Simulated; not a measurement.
# MgS: conductivity and thermopower by direction

MgS, hexagonal, space group P6₃mc (No. 186), with a = 3.984 Å and c = 6.356 Å. The plot compares the c axis with directions perpendicular to it, at 300 K. Bands from Quantum ESPRESSO (LDA, 18 × 18 × 10 k-points) were interpolated to a fine mesh. Transport follows from them with one relaxation time τ for all states and with bands that stay as they are when carriers are added. The cell was relaxed with the same functional.

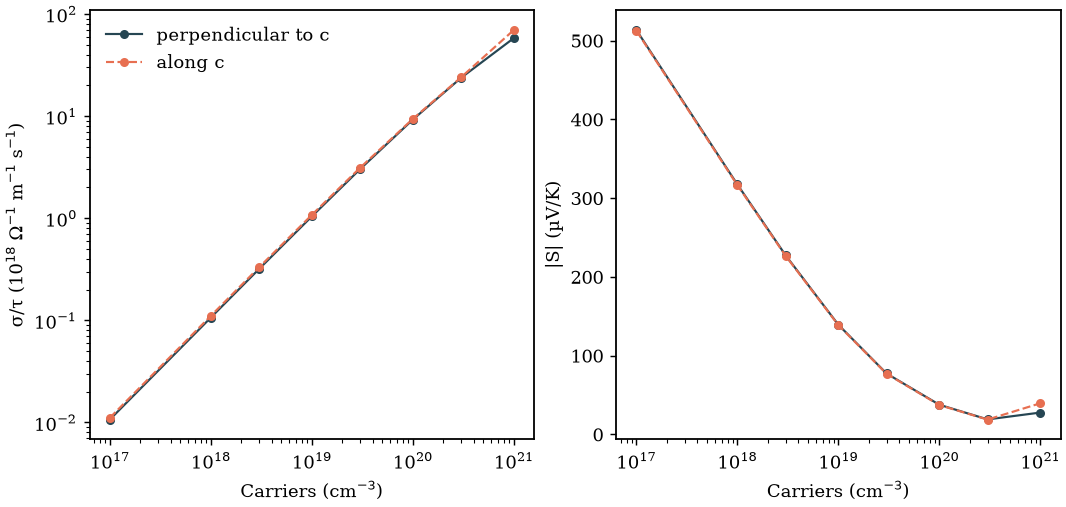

At 10²⁰ electrons per cm³ σ/τ is nearly the same in both directions, and |S| is 37 µV/K in both. The ratio is that of σ/τ; a relaxation time that depends on direction would change it. This is not the usual form of MgS, which has the space group Fm3̄m.

Unless a measurement is named, the values are calculated.

Measured cost of this study's runs, whether or not they are used above (Quantum ESPRESSO's pw.x, LDA, MgS, 4 atoms, cutoff 45 Ry), all on 4 MPI ranks of Arm Neoverse V1, shared host:

| run | k-mesh | dense mesh | runs | wall time |
| --- | --- | --- | --- | --- |
| SCF | 6×6×4 | – | 2 | 8.1 to 14 s each |
| cell relaxation | 6×6×4 | – | 1 | 1.7 min |
| states at fixed density | 18×18×10 | 18×18×10 | 1 | 71 s |
| bands at fixed density | – | – | 4 | 8.4 to 53 s each |

Each time is that of one step. Some steps read the files of earlier runs, which need not all be listed here.

[This study's Quantum ESPRESSO runs used version 7.5.]
